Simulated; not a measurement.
# Charge state −1 of N_F in Rb2LiAlF6 (Fm-3m)

Aim: the structure, spin and electronic states of N_F in Rb2LiAlF6 (Fm-3m) with charge −1. The model is a cell of 40 host atoms with 1 F taken out and 1 N put in.

Method: plane-wave PAW DFT, PBEsol; relaxation and single points of a defect supercell at fixed charge in a uniform background.

**1. The starting structure**

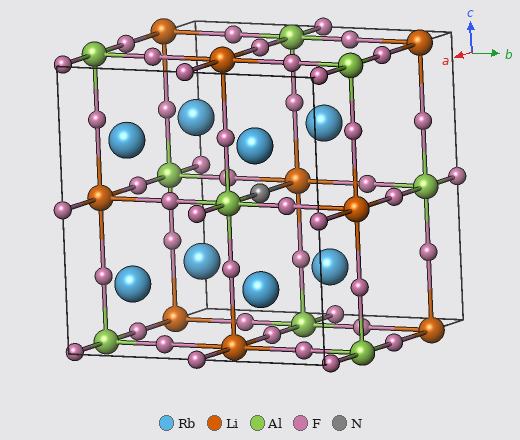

The cell as given, slightly off an axis (rubidium blue, lithium orange, aluminium green, fluorine pink, nitrogen grey). Some periodic images of atoms are drawn too.

The cell holds 40 atoms: 8 Rb, 4 Li, 4 Al, 23 F and 1 N. Its edges and angles: a = 8.068 Å, b = 8.068 Å, c = 8.068 Å, α = 90.0°, β = 90.0°, γ = 90.0°. It derives from Rb2LiAlF6 (space group Fm-3m). Nearest the centre at fractional (0.772, 0.500, 0.500): N28 at 0.00 Å, Al14 at 1.84 Å, Li12 at 2.20 Å, F33 at 2.60 Å, F38 at 2.60 Å, F22 at 2.60 Å, F30 at 2.60 Å, Rb7 at 2.86 Å. The cell carries charge −1.

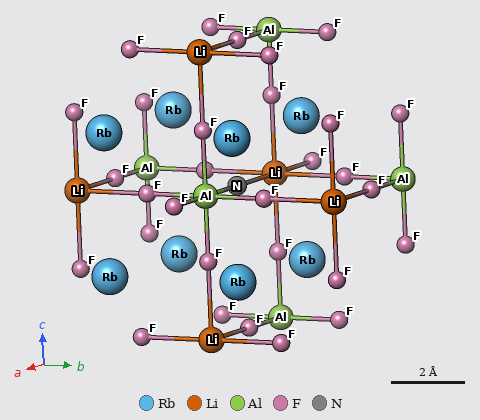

The atoms within 5 Å of the centre.

Known beforehand: the electronic dielectric constant, 2.22, and the static one, 10.83, computed on the host (DFPT, PBEsol).

The cell's shortest repeat is 8.1 Å.

The total moment is held at 1 μB.

**2. Relaxing the atoms, PBEsol**

Each atom starts 0.05 Å or so off its site in a random direction: a symmetric start keeps its symmetry, and would miss off-centre moves and Jahn–Teller distortions. Forces are taken at one point at (¼, ¼, ¼). The cell holds 1 electron more than the neutral one, with a uniform background that keeps it neutral on the whole. The electron count is odd, so at least one spin is unpaired; this run locks the moment at 1 μB.

qm1_M1.relax/input.yaml reads:

```yaml
crystal:
  lattice:
    - [8.06774247, 0.0, 0.0]
    - [0.0, 8.06774247, 0.0]
    - [0.0, 0.0, 8.06774247]
  atoms:
    - { symbol: Rb, position: [0.25, 0.25, 0.75] }
    - { symbol: Rb, position: [0.25, 0.75, 0.25] }
    - { symbol: Rb, position: [0.75, 0.25, 0.25] }
    - { symbol: Rb, position: [0.75, 0.75, 0.75] }
    - { symbol: Rb, position: [0.25, 0.25, 0.25] }
    - { symbol: Rb, position: [0.25, 0.75, 0.75] }
    - { symbol: Rb, position: [0.75, 0.25, 0.75] }
    - { symbol: Rb, position: [0.75, 0.75, 0.25] }
    - { symbol: Li, position: [0.0, 0.0, 0.5] }
    - { symbol: Li, position: [0.0, 0.5, 0.0] }
    - { symbol: Li, position: [0.5, 0.0, 0.0] }
    - { symbol: Li, position: [0.5, 0.5, 0.5] }
    - { symbol: Al, position: [0.0, 0.0, 0.0] }
    - { symbol: Al, position: [0.0, 0.5, 0.5] }
    - { symbol: Al, position: [0.5, 0.0, 0.5] }
    - { symbol: Al, position: [0.5, 0.5, 0.0] }
    - { symbol: F, position: [0.22791825, 0.0, 0.0] }
    - { symbol: F, position: [0.22791825, 0.5, 0.5] }
    - { symbol: F, position: [0.72791825, 0.0, 0.5] }
    - { symbol: F, position: [0.72791825, 0.5, 0.0] }
    - { symbol: F, position: [0.0, 0.0, 0.22791825] }
    - { symbol: F, position: [0.0, 0.5, 0.72791825] }
    - { symbol: F, position: [0.5, 0.0, 0.72791825] }
    - { symbol: F, position: [0.5, 0.5, 0.22791825] }
    - { symbol: F, position: [0.27208175, 0.0, 0.5] }
    - { symbol: F, position: [0.27208175, 0.5, 0.0] }
    - { symbol: F, position: [0.77208175, 0.0, 0.0] }
    - { symbol: "N", position: [0.77208175, 0.5, 0.5] }
    - { symbol: F, position: [0.0, 0.22791825, 0.0] }
    - { symbol: F, position: [0.0, 0.72791825, 0.5] }
    - { symbol: F, position: [0.5, 0.22791825, 0.5] }
    - { symbol: F, position: [0.5, 0.72791825, 0.0] }
    - { symbol: F, position: [0.0, 0.27208175, 0.5] }
    - { symbol: F, position: [0.0, 0.77208175, 0.0] }
    - { symbol: F, position: [0.5, 0.27208175, 0.0] }
    - { symbol: F, position: [0.5, 0.77208175, 0.5] }
    - { symbol: F, position: [0.0, 0.0, 0.77208175] }
    - { symbol: F, position: [0.0, 0.5, 0.27208175] }
    - { symbol: F, position: [0.5, 0.0, 0.27208175] }
    - { symbol: F, position: [0.5, 0.5, 0.77208175] }
  host:
    repeats: [1, 1, 1]
    atoms:
      - { symbol: Rb, position: [0.25, 0.25, 0.75] }
      - { symbol: Rb, position: [0.25, 0.75, 0.25] }
      # ... 38 more atoms of the perfect host
total_charge: -1
basis:
  ecutwfc: 420
  xc_grid: 2
hamiltonian:
  xc: pbesol
  pseudopotentials: { kind: paw, paw: { folder: soft_1 }, xc_functional: pbe }
kpoints:
  mp_grid: { grid: [1, 1, 1], shift: [0.25, 0.25, 0.25] }
magnetization:
  spin_polarized: true
  initial_magnetization: 1
  spin_locking: { lock_magnetization: hard }
scf:
  occupations: { method: fixed }
  max_iter: 80
output:
  forces: true
  charged_corrections:
    epsilon: 2.22
    static_epsilon: 10.83
    defect_position: [0.772082, 0.5, 0.5]
relax:
  f_tol: 0.01
  max_steps: 80
  random_displacement: { amplitude: 0.05, seed: 7216 }
checkpoint:
  write: "../qm1_M1.relax.run"
  compress: false
  write_wavefunctions: true
  write_every: 100000
```

On the command line:

```sh
$ dft run input.yaml --threads 4 --pin off --max-ram 15073MiB --backend cpu --events-out ev --progress --plain --runs-dir out
```

Numbers of over 12 decimals in the logs are rounded to 6 here.

The program printed:

```text
[... repeated set-up lines and file paths are left out, and long positions are rounded to six places ...]
Engine: dft, aarch64-unknown-linux-gnu
Pseudopotentials: kind: paw
Pseudopotential: Rb, paw, valence charge 9, recommended cutoff 420 eV (normal), soft_1/Rb.paw
Pseudopotential: Li, paw, valence charge 3, recommended cutoff 420 eV (normal), soft_1/Li.paw
Pseudopotential: Al, paw, valence charge 3, recommended cutoff 420 eV (normal), soft_1/Al.paw
Pseudopotential: F, paw, valence charge 7, recommended cutoff 420 eV (normal), soft_1/F.paw
Pseudopotential: N, paw, valence charge 5, recommended cutoff 420 eV (normal), soft_1/N.paw
Functional definition: PBEsol
  exchange = pbesol_x
  correlation = pbesol_c
Crystal: 40 atoms, lattice volume = 525.117 Å³
Basis set: ecut = 420 eV, 10251 PW (Γ), exchange–correlation on 108×108×108 points (8 copies of the dense FFT grid, shifted against one another)
Bands: 172, of which v1, the nominal top of the filled ones, is band 132 counted from 1 (131 counted from 0)
Symmetry: 1 space group operations
k-points: 1
Non-local potential: Rb, projectors of the file, l = 0: 3, l = 1: 2, l = 2: 2
Non-local potential: Li, projectors of the file, l = 0: 3, l = 1: 2, l = 2: 1
Non-local potential: Al, projectors of the file, l = 0: 2, l = 1: 2, l = 2: 1
Non-local potential: F, projectors of the file, l = 0: 2, l = 1: 2, l = 2: 1
Non-local potential: N, projectors of the file, l = 0: 2, l = 1: 2, l = 2: 1
PAW form: soft (Blöchl's): semilocal exchange-correlation on the pseudo side does not see the compensation charge
PAW frozen core: Rb, regenerated for the run's functional, and the local potential with it (the file was generated under x = pbe(κ = 0.804, μ = 0.219515), c = pbe(β = 0.066725))
PAW frozen core: Al, regenerated for the run's functional, and the local potential with it (the file was generated under x = pbe(κ = 0.804, μ = 0.219515), c = pbe(β = 0.066725))
PAW frozen core: F, regenerated for the run's functional, and the local potential with it (the file was generated under x = pbe(κ = 0.804, μ = 0.219515), c = pbe(β = 0.066725))
PAW frozen core: N, regenerated for the run's functional, and the local potential with it (the file was generated under x = pbe(κ = 0.804, μ = 0.219515), c = pbe(β = 0.066725))
PAW one-centre angular grid: Rb, 110 points (default); XC on 64 Gauss nodes
PAW one-centre angular grid: Li, 110 points (default); XC on 64 Gauss nodes
PAW one-centre angular grid: Al, 110 points (default); XC on 64 Gauss nodes
PAW one-centre angular grid: F, 110 points (default); XC on 64 Gauss nodes
PAW one-centre angular grid: N, 110 points (default); XC on 64 Gauss nodes
Initial density: superposition of atomic densities (chi_scale 0.1, normalization cell, long waves kept (reshape's long-wave potential 0.23 eV rms))
Starting moments: Σ|m| = 1 μB on 40 of 40 sites
Initial wavefunctions: pseudopotential atomic-orbital guess
Functional: x = pbesol(κ = 0.804, μ = 0.123457), c = pbesol(β = 0.046)
SCF iter   1: F=—  HF=-47520.238612 eV  |F-HF|=—  |Δ(HF+E_count)|=         —  Δρ=7.22e-2 (↑6.79e-2 ↓7.22e-2)  dr2=1.36e2  dr2_m=2.17e-1  M=1.000 μB ∫|m|=1.050 μB  β_m=0.30  ethr=3.10e-3  ⟨swp⟩=6.0  Hψ=1130  notcnv=0  defer=74
preconditioner: auto → Resta (q_TF=auto, 2.431 Å⁻¹)  ε∞=3.6  [insulator: Δε(μ)=0.084 eV  Ē_g=15.666 eV  n_scr=122 (ndim 8)  ℏωp=25.1 eV  f_vac=0.000  ε∞_Penn≈3.6]
spin=Collinear: Resta preconditioning applied to the charge; magnetization (m = ρ↑ − ρ↓) channel mixes plain (no charge-response kernel on spin).
SCF iter   2: F=—  HF=-47491.504657 eV  |F-HF|=—  |Δ(HF+E_count)|=    2.87e1  Δρ=2.72e-2 (↑2.54e-2 ↓2.72e-2)  dr2=2.41e1  dr2_m=5.62e-1  M=1.000 μB ∫|m|=1.085 μB  β_m=0.37  ethr=3.10e-3  ⟨swp⟩=3.5  Hψ=629  notcnv=0  defer=76
SCF iter   3: F=—  HF=-47485.413939 eV  |F-HF|=—  |Δ(HF+E_count)|=    6.09e0  Δρ=1.53e-2 (↑1.31e-2 ↓1.53e-2)  dr2=7.42e0  dr2_m=1.95e-1  M=1.000 μB ∫|m|=1.072 μB  β_m=0.55  ethr=3.10e-3  ⟨swp⟩=3.0  Hψ=575  notcnv=0  defer=72
SCF iter   4: F=—  HF=-47482.749078 eV  |F-HF|=—  |Δ(HF+E_count)|=    2.66e0  Δρ=6.63e-3 (↑6.22e-3 ↓6.63e-3)  dr2=7.74e-1  dr2_m=4.89e-3  M=1.000 μB ∫|m|=1.079 μB  β_m=0.55  ethr=2.82e-3  ⟨swp⟩=3.5  Hψ=568  notcnv=0  defer=76
SCF iter   5: F=—  HF=-47482.556303 eV  |F-HF|=—  |Δ(HF+E_count)|=   1.93e-1  Δρ=2.68e-3 (↑2.53e-3 ↓2.68e-3)  dr2=1.23e-1  dr2_m=6.22e-4  M=1.000 μB ∫|m|=1.076 μB  β_m=0.72  ethr=2.94e-4  ⟨swp⟩=3.5  Hψ=566  notcnv=0  defer=77
SCF iter   6: F=—  HF=-47482.551027 eV  |F-HF|=—  |Δ(HF+E_count)|=   5.28e-3  Δρ=9.30e-4 (↑9.18e-4 ↓9.30e-4)  dr2=1.45e-2  dr2_m=2.79e-4  M=1.000 μB ∫|m|=1.077 μB  β_m=0.69  ethr=4.68e-5  ⟨swp⟩=2.5  Hψ=610  notcnv=0  defer=77
SCF iter   7: F=—  HF=-47482.549572 eV  |F-HF|=—  |Δ(HF+E_count)|=   1.46e-3  Δρ=5.69e-4 (↑2.88e-4 ↓5.69e-4)  dr2=2.58e-3  dr2_m=2.82e-4  M=1.000 μB ∫|m|=1.078 μB  β_m=0.74  ethr=5.52e-6  ⟨swp⟩=3.0  Hψ=509  notcnv=0  defer=77
SCF iter   8: F=—  HF=-47482.549784 eV  |F-HF|=—  |Δ(HF+E_count)|=   2.12e-4  Δρ=3.40e-4 (↑1.13e-4 ↓3.40e-4)  dr2=5.30e-4  dr2_m=1.52e-4  M=1.000 μB ∫|m|=1.077 μB  β_m=0.87  ethr=9.81e-7  ⟨swp⟩=2.0  Hψ=473  notcnv=0  defer=77
SCF iter   9: F=—  HF=-47482.550888 eV  |F-HF|=—  |Δ(HF+E_count)|=   1.10e-3  Δρ=2.87e-4 (↑5.99e-5 ↓2.87e-4)  dr2=2.36e-4  dr2_m=1.13e-4  M=1.000 μB ∫|m|=1.077 μB  β_m=0.94  ethr=2.02e-7  ⟨swp⟩=2.5  Hψ=610  notcnv=0  defer=77
SCF iter  10: F=—  HF=-47482.551044 eV  |F-HF|=—  |Δ(HF+E_count)|=   1.56e-4  Δρ=2.49e-4 (↑7.39e-5 ↓2.49e-4)  dr2=2.03e-4  dr2_m=8.37e-5  M=1.000 μB ∫|m|=1.077 μB  β_m=0.97  ethr=8.97e-8  ⟨swp⟩=3.0  Hψ=489  notcnv=0  defer=77
SCF iter  11: F=—  HF=-47482.551225 eV  |F-HF|=—  |Δ(HF+E_count)|=   1.81e-4  Δρ=2.07e-4 (↑7.94e-5 ↓2.07e-4)  dr2=1.80e-4  dr2_m=5.46e-5  M=1.000 μB ∫|m|=1.077 μB  β_m=0.68  ethr=7.72e-8  ⟨swp⟩=3.0  Hψ=509  notcnv=0  defer=77
SCF iter  12: F=—  HF=-47482.551421 eV  |F-HF|=—  |Δ(HF+E_count)|=   1.96e-4  Δρ=1.29e-4 (↑4.86e-5 ↓1.29e-4)  dr2=7.35e-5  dr2_m=1.86e-5  M=1.000 μB ∫|m|=1.077 μB  β_m=0.88  ethr=6.84e-8  ⟨swp⟩=3.0  Hψ=618  notcnv=0  defer=77
SCF iter  13: F=—  HF=-47482.551491 eV  |F-HF|=—  |Δ(HF+E_count)|=   7.04e-5  Δρ=8.61e-5 (↑3.71e-5 ↓8.61e-5)  dr2=3.00e-5  dr2_m=9.11e-6  M=1.000 μB ∫|m|=1.077 μB  β_m=0.94  ethr=2.80e-8  ⟨swp⟩=3.5  Hψ=620  notcnv=0  defer=77
SCF iter  14: F=—  HF=-47482.551502 eV  |F-HF|=—  |Δ(HF+E_count)|=   1.04e-5  Δρ=3.15e-5 (↑2.92e-5 ↓3.15e-5)  dr2=1.02e-5  dr2_m=3.76e-7  M=1.000 μB ∫|m|=1.077 μB  β_m=0.87  ethr=1.14e-8  ⟨swp⟩=2.5  Hψ=512  notcnv=0  defer=77
[...]
SCF 12 converged in 4 iterations: F = -47483.616904 eV  dr2 = 3.93e-9
relax step  12: F+E_penalty+E_count = -47483.61690409 eV  Δ(F+E_penalty+E_count) = -4.315e-8 eV  max|allowed force component| = 8.094e-3 eV/Å  Δτ_max = 0.0000 Å  (4 SCF iters, accepted)
NSCF: frozen V_eff on 1 k-points
the band table was solved once a step of the walk had ended and its energy, with any forces and stress, was formed, with the checks that follow a solve (1707 applications of the Hamiltonian). They found nothing against the state; [...]
SCF converged after 4 iterations
Magnetization: 1.0000 μB (132.0000 up, 131.0000 down)
Absolute magnetization: 1.0732 μB (∫|ρ↑−ρ↓|, with the PAW one-centre terms)
Spin contamination: 0.0032 ħ² per cell (⟨S²⟩ above its minimum at these occupations)
Per-site moments (μB) at R_I (Å): [(2.883394969148684e-5, 1.138600), (4.9347558931441766e-5, 1.138120), (0.0050864, 1.157772), [... 37 left out ...]
Free energy (F): -47483.616904 eV
Harris-Foulkes:  -47483.616904 eV  (|F-HF|=2.18e-10)
Internal energy: -47483.616904 eV  (E = F + TS)
E sigma→0 (E₀):  -47483.616904 eV
Fermi energy:    7.062684 (↑ 6.607272, ↓ 7.062684) eV
--- Per-component energies (eV) ---
  E_band       = -1439.289701
  E_kinetic    = 6331.207917
  E_local      = -17642.261539  (includes V_loc(G=0)·N_el)
  E_nonlocal   = 3523.393508
  E_hartree    = 6007.038177
  E_xc         = -3002.909259
  E_vxc        = -3561.289861  (∫ρ·V_xc dr)
  E_paw        = -27187.241163  (= ΣΔE_a)
  E_vpaw       = -2104.433667  (= ΣTr[D̂ρ^β])
  E_aug_tail   = 0.017799  (compensation charges beyond the density's cutoff)
  E_ewald      = -15514.932550
  E_core_change = 2.070206  (= ΣΔE_core)
  E_smearing   = -0.000000  (= −TS)
  E_closure    = -0.000000  (closes the sum)
  E_deformation_potential = -14.657555  (in the stress; not in F)
  Σ components = -47483.616904   (vs F -47483.616904, Δ=0.00e0)
--- Forces (eV/Å), atoms counted from 1 ---
  atom   1  Rb    -0.00182340     0.00353740     0.00027314
  atom   2  Rb    -0.00086199    -0.00227319    -0.00025904
  atom   3  Rb     0.00075781    -0.00063068     0.00203175
  atom   4  Rb     0.00227467     0.00157072    -0.00184802
  atom   5  Rb    -0.00111020     0.00233680    -0.00048956
  atom   6  Rb    -0.00228910    -0.00307574     0.00071259
  atom   7  Rb     0.00192146    -0.00131170    -0.00177703
  atom   8  Rb     0.00062970     0.00143412     0.00160993
  atom   9  Li    -0.00410323    -0.00015154    -0.00049245
  atom  10  Li    -0.00104673     0.00140691    -0.00062506
  atom  11  Li     0.00485741     0.00092001    -0.00067143
  atom  12  Li    -0.00276760    -0.00124012     0.00164855
  atom  13  Al    -0.00606256     0.00161192    -0.00212749
  atom  14  Al     0.00809353    -0.00043040     0.00052615
  atom  15  Al    -0.00287056    -0.00068565    -0.00151965
  atom  16  Al    -0.00569675     0.00512970     0.00263653
  atom  17  F     -0.00191839    -0.00028291     0.00068327
  atom  18  F      0.00059649     0.00031805    -0.00048465
  atom  19  F      0.00102951     0.00043838    -0.00008224
  atom  20  F      0.00214928    -0.00062529    -0.00030049
  atom  21  F      0.00152060     0.00008297    -0.00081760
  atom  22  F      0.00043059     0.00093599    -0.00243227
  atom  23  F      0.00009049     0.00048144     0.00283714
  atom  24  F      0.00064069    -0.00173113    -0.00211056
  atom  25  F      0.00059501     0.00048637    -0.00019921
  atom  26  F      0.00020778    -0.00118826    -0.00030339
  atom  27  F     -0.00076057    -0.00025365     0.00064054
  atom  28  N     -0.00383056     0.00050661    -0.00114159
  atom  29  F      0.00206135    -0.00280929     0.00052353
  atom  30  F     -0.00054685    -0.00156181     0.00119757
  atom  31  F      0.00130347    -0.00040404    -0.00003796
  atom  32  F      0.00036018     0.00048664    -0.00089039
  atom  33  F      0.00000264     0.00091602    -0.00154492
  atom  34  F      0.00233925    -0.00047167     0.00042599
  atom  35  F      0.00059581    -0.00266562    -0.00038798
  atom  36  F      0.00165383     0.00078815     0.00084323
  atom  37  F      0.00183617    -0.00010692     0.00207738
  atom  38  F      0.00032262    -0.00135004     0.00245689
  atom  39  F     -0.00052874     0.00036967    -0.00155714
  atom  40  F     -0.00005689    -0.00047320     0.00101337
  max |Σ_I F_I| component: 3.74e-5 eV/Å
--- Charged-cell corrections in eV (Makov–Payne, q = -1.000 e, ε = 10.830) ---
  F (periodic)     = -47483.616904  (uncorrected; the corrections below are reported, never added to it)
  E_corr1          = +0.233801  (monopole, q²α_M/2εL)
  F Makov-Payne    = -47483.383103  (F + E_corr1; no measured alignment; for a localised charge, not one spread in a band: unchecked)
  no potential alignment in this run, which stands beside a crystal: run the host's input off dft write-host-input, and read the two finished runs by dft place-levels (neither reads a slab, a wire or a sheet, whose cell leaves a vacuum)
--- Band table (eV) ---
  k-point 0 ↑: bands = ["-39.2109", "-39.0365", "-38.8315", "-37.8486", [... 164 left out ...] "15.6798", "15.6935", "15.7345", "15.8127"]
  k-point 0 ↓: bands = ["-39.2109", "-39.0363", "-38.8317", "-37.8526", [... 164 left out ...] "15.6874", "15.7081", "15.7474", "15.8376"]
--- Relaxed structure (12 steps of the walk, 12 accepted, 0 SCFs on fresh bases) ---
  F+E_penalty+E_count = -47483.61690409 eV   max|allowed force component| = 8.094e-3 eV/Å
  atoms:
    - { symbol: Rb, position: [0.248186, 0.249125, 0.746202] }
    - { symbol: Rb, position: [0.248028, 0.750104, 0.252665] }
    - { symbol: Rb, position: [0.749818, 0.257325, 0.250528] }
    - { symbol: Rb, position: [0.749865, 0.742309, 0.749183] }
    - { symbol: Rb, position: [0.247943, 0.249305, 0.253084] }
    - { symbol: Rb, position: [0.247669, 0.749919, 0.746189] }
    - { symbol: Rb, position: [0.749233, 0.258723, 0.746626] }
    - { symbol: Rb, position: [0.749358, 0.740180, 0.251868] }
    - { symbol: Li, position: [-0.008952, -0.000692, 0.499283] }
    - { symbol: Li, position: [0.017623, 0.498531, -0.000515] }
    - { symbol: Li, position: [0.507658, -0.000257, -1.553354124922994e-5] }
    - { symbol: Li, position: [0.522755, 0.500979, 0.500117] }
    - { symbol: Al, position: [-0.003534, -0.000139, -0.000372] }
    - { symbol: Al, position: [-0.008883, 0.499754, 0.499561] }
    - { symbol: Al, position: [0.499964, -0.000600, 0.499492] }
    - { symbol: Al, position: [0.492448, 0.499519, -0.000543] }
    - { symbol: F, position: [0.224297, -0.000109, -0.000399] }
    - { symbol: F, position: [0.219777, 0.499736, 0.499592] }
    - { symbol: F, position: [0.727682, -0.000719, 0.499449] }
    - { symbol: F, position: [0.718061, 0.499465, -0.000606] }
    - { symbol: F, position: [-0.003564, -0.000258, 0.227078] }
    - { symbol: F, position: [0.014779, 0.499212, 0.740507] }
    - { symbol: F, position: [0.500414, -0.000507, 0.728250] }
    - { symbol: F, position: [0.487306, 0.499727, 0.223149] }
    - { symbol: F, position: [0.271798, -0.000618, 0.499445] }
    - { symbol: F, position: [0.264624, 0.499496, -0.000570] }
    - { symbol: F, position: [0.768317, -4.9092742534288996e-5, -0.000363] }
    - { symbol: N, position: [0.761968, 0.499858, 0.499648] }
    - { symbol: F, position: [-0.001880, 0.226565, -0.000592] }
    - { symbol: F, position: [0.003850, 0.736430, 0.498867] }
    - { symbol: F, position: [0.496528, 0.223714, 0.499539] }
    - { symbol: F, position: [0.493662, 0.729237, -0.000409] }
    - { symbol: F, position: [0.003718, 0.263123, 0.500215] }
    - { symbol: F, position: [-0.001930, 0.773349, -0.000194] }
    - { symbol: F, position: [0.493667, 0.269877, -0.000624] }
    - { symbol: F, position: [0.496442, 0.774902, 0.499410] }
    - { symbol: F, position: [-0.003588, -3.811814532139652e-5, 0.772176] }
    - { symbol: F, position: [0.014793, 0.500062, 0.258710] }
    - { symbol: F, position: [0.500470, -0.000735, 0.270623] }
    - { symbol: F, position: [0.487258, 0.499566, 0.775733] }
```

Run time: 2.1 min. Hardware: 4 threads of Arm Neoverse V1, shared host; peak memory 1.2 GiB.

(Part 1 of 2 ends here.)

[Logs are printed without paths, hosts, clocks, repeated set-up lines and the standing remarks that a program may print on its own settings, such as how far it seeks lower states.]

[Hosts, paths, dates, database ids (printed as entryN), source tags and the programs' standing remarks are cut or masked in the printed files.]

[A defect's name tells the site on which it was built; relaxed atoms can leave that site.]

[For some hosts the program warned that the k-mesh of the response run may be too coarse for force constants and the static dielectric constant; such warnings are not shown here.]
